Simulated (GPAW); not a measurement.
# The Ti K absorption edge of TiAs in polarised light

TiAs, hexagonal, space group P6₃/mmc (No. 194), with a = 3.680 Å and c = 6.024 Å. The nearest neighbours of the Ti atom in question are six As at 2.60 Å and two Ti at 3.01 Å. The Ti K edge was computed with LDA in GPAW, from dipole transitions into the empty bands. One of the 12 atoms of the repeated cell carries a core hole, and the excited electron sits in the lowest empty state. Each line is drawn as a Gaussian of 0.94 eV full width that widens to 3.5 eV at 25 eV.

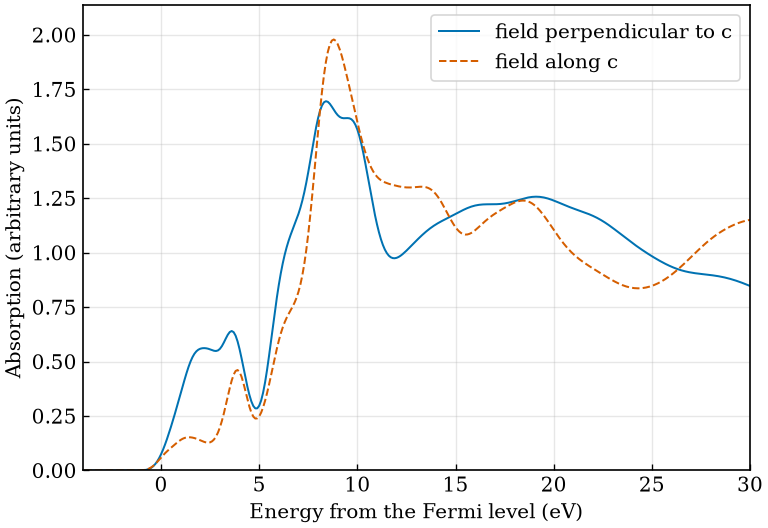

The highest maximum belongs to the field along c, at 8.8 eV; the curve for the field perpendicular to c peaks at 8.4 eV with 86 % of that height. Over the first 5 eV the field perpendicular to c meets 2.1 times the absorption of the field along c. At a K edge the field picks out the empty p states that point along it, so the difference shows how these are oriented. The curves are means over the equivalent atoms of the cell. Quadrupole transitions into the 3d states, which add to the pre-edge, are left out. With holes 6.4 Å apart the shape may not be converged with the size of the cell. The cell is a computed one, so distances may differ a little from measured ones.

Wall times of the underlying runs (GPAW, LDA, TiAs, cutoff 430 eV), all on 4 MPI ranks of Intel Xeon Platinum 8488C (Sapphire Rapids), shared host:

| run | atoms | k-mesh | spectrum's k-mesh | empty bands | core hole | wall time |
| --- | --- | --- | --- | --- | --- | --- |
| SCF | 4 | 8×8×4 | – | – | – | 17 s |
| core-level spectrum | 12 | 5×5×5 | 5×5×5 | 159 | XCH | 5.6 min |
